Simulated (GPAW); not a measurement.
Consider InCl (Cmcm).

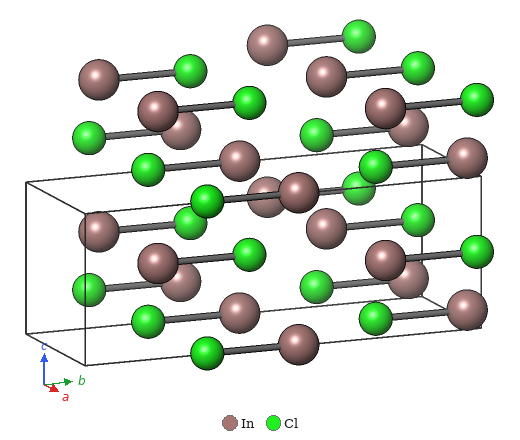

The structure (indium brown, chlorine green). 2×1×2 conventional cells are drawn. Some periodic images of atoms are drawn too.

```
In Cl
1.0
     2.16344   -6.10764    0.00000
     2.16344    6.10764    0.00000
     0.00000    0.00000    4.43370
In Cl
2 2
Direct
  0.60970 0.39030 0.25000
  0.39030 0.60970 0.75000
  0.15957 0.84043 0.75000
  0.84043 0.15957 0.25000
```

Absorber: atom 1, with 1 Cl at 2.82 Å and 4 Cl at 3.16 Å (distorted square pyramidal, site symmetry m2m). Method: GPAW, LDA, full core hole (charged cell), 16-atom cell with 7.9 Å between holes, 2×2×2 k points, dipole transitions, Gaussian full width 7.91 eV.

What does the In K edge look like?

Main maxima up to 29 eV above the zero (height): 1.4 eV (1.56) and 15.8 eV (0.89). A K edge sees empty p states on the absorber. 

The In K spectrum (energy from the lowest empty level; intensity scaled to a mean of 1 over the first 20 eV; polarised curves are means over the symmetry-equivalent atoms):

| E (eV) | isotropic | ε ∥ x | ε ∥ y | ε ∥ z |
| --- | --- | --- | --- | --- |
| -2.0 | 1.05 | 1.16 | 0.93 | 1.06 |
| -0.5 | 1.39 | 1.50 | 1.27 | 1.40 |
| 1.0 | 1.56 | 1.62 | 1.49 | 1.57 |
| 2.5 | 1.50 | 1.49 | 1.52 | 1.51 |
| 4.0 | 1.30 | 1.22 | 1.39 | 1.28 |
| 5.5 | 1.05 | 0.95 | 1.17 | 1.02 |
| 7.0 | 0.86 | 0.79 | 0.96 | 0.82 |
| 8.5 | 0.77 | 0.76 | 0.81 | 0.74 |
| 10.0 | 0.76 | 0.81 | 0.74 | 0.74 |
| 11.5 | 0.80 | 0.87 | 0.72 | 0.80 |
| 13.0 | 0.85 | 0.92 | 0.76 | 0.87 |
| 14.5 | 0.88 | 0.92 | 0.81 | 0.91 |
| 16.0 | 0.89 | 0.89 | 0.88 | 0.91 |
| 17.5 | 0.88 | 0.84 | 0.93 | 0.88 |
| 19.0 | 0.87 | 0.80 | 0.96 | 0.86 |
| 20.5 | 0.86 | 0.79 | 0.95 | 0.85 |
| 22.0 | 0.86 | 0.81 | 0.92 | 0.86 |
| 23.5 | 0.86 | 0.85 | 0.86 | 0.87 |
| 25.0 | 0.85 | 0.90 | 0.79 | 0.88 |
| 26.5 | 0.84 | 0.92 | 0.72 | 0.87 |
| 28.0 | 0.82 | 0.93 | 0.68 | 0.87 |
| 29.5 | 0.81 | 0.91 | 0.67 | 0.86 |
| 31.0 | 0.82 | 0.88 | 0.72 | 0.86 |

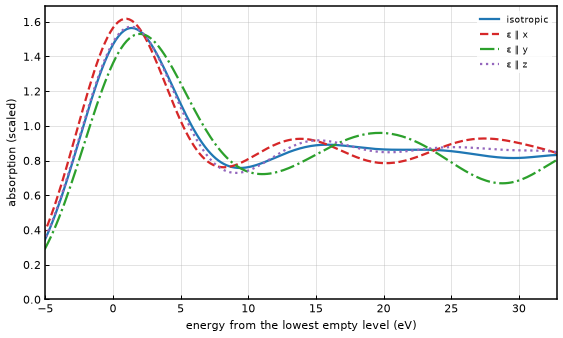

The In K edge.

The script folds with a Gaussian, whereas the core hole's own line is a Lorentzian, so the onset is too steep and the first peak too high. The structure is a computed Materials Project entry and may be a hypothetical form.

Run times and hardware (GPAW, LDA, InCl, cutoff 430 eV), all on 4 MPI ranks of Arm Neoverse V1, shared host:

| run | atoms | k-mesh | spectrum's k-mesh | empty bands | core hole | wall time |
| --- | --- | --- | --- | --- | --- | --- |
| SCF | 4 | 6×6×6 | – | – | – | 25 s |
| core-level spectrum | 16 | 2×2×2 | 2×2×2 | 281 | FCH | 7.2 min |

[Banner, clock and machine lines of the logs are left out without a mark of their own.]

[Logs are printed without paths, hosts, clocks, repeated set-up lines and the standing remarks that a program may print on its own settings, such as how far it seeks lower states.]

[Hosts, paths, dates, database ids (printed as entryN), source tags and the programs' standing remarks are cut or masked in the printed files.]

[Lists of maxima count a maximum above −3 eV only where it reaches 4 % of the highest in the window and stands out from its surroundings by 2 % of it (1.5 % where it reaches 55 %); shoulders and weaker maxima are passed over, and of the rest the first, up to two pre-edge ones and the few strongest are named.]
